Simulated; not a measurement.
Read the following structure.

```
Si C
1.0
     3.07600    0.00000    0.00000
    -1.53800    2.66389    0.00000
     0.00000    0.00000    5.04800
Si C
2 2
Direct
  0.33333 0.66667 0.00449
  0.66667 0.33333 0.50449
  0.33333 0.66667 0.38051
  0.66667 0.33333 0.88051
```

Q: Summarise the structure in words.

A: The structure is one of SiC. Its lattice is primitive hexagonal, its space group P6_3mc (No. 186). The prototype is wurtzite. It has 4 atoms to the cell (2 Si, 2 C). Each Si is bonded to four C in a tetrahedral arrangement at 1.88 to 1.90 Å. Each C atom is coordinated by four Si in a tetrahedral arrangement at 1.88 to 1.90 Å. The bonds build a three-dimensional framework.

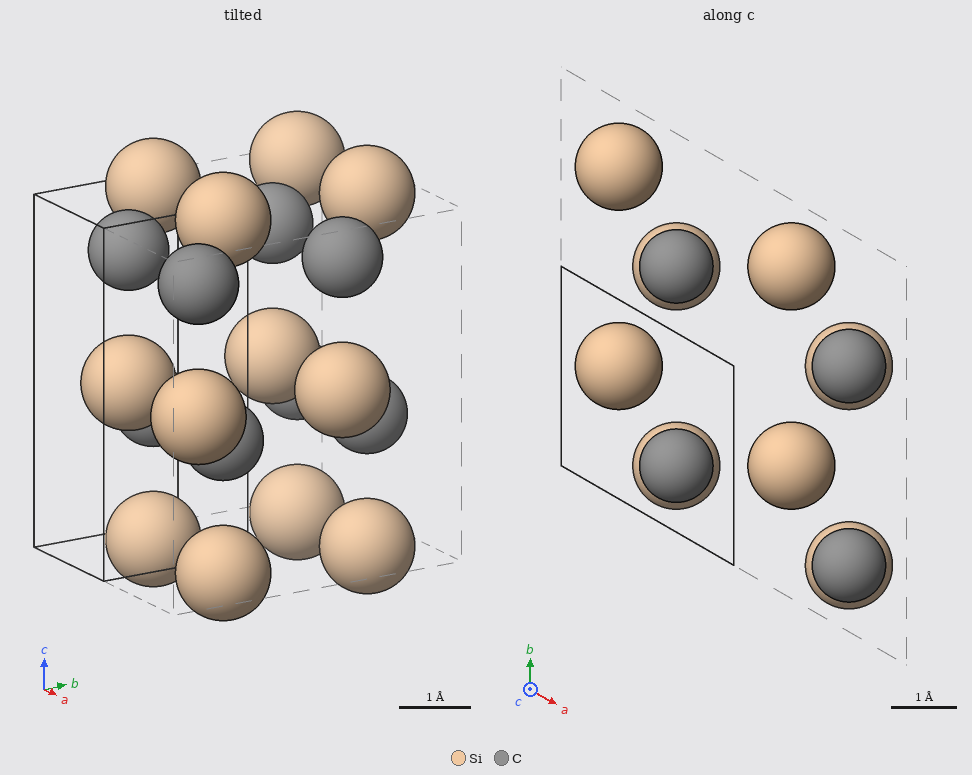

View slightly off an axis and along the c axis, drawn as a spheres-only model. The picture spans 2×2×1 cells, one conventional unit cell being drawn with solid lines. Colours: silicon light orange, carbon grey.

The starting point was a structure as deposited in the Crystallography Open Database. The atoms were relaxed in a fixed cell with the program, DFT, PBE, plane-wave PAW, scalar-relativistic, frozen cores.

The run behind this (4 atoms in its input) needed 2.9 s (wall time) on one thread of AMD EPYC 9R45 (Zen 5), with a peak memory of 0.41 GiB. The command was `dft run input.yaml --threads 1 --pin off --max-ram 3072MiB --backend cpu --events-out ev --progress --plain --runs-dir out`. The host was shared with other jobs. The program was a development build.
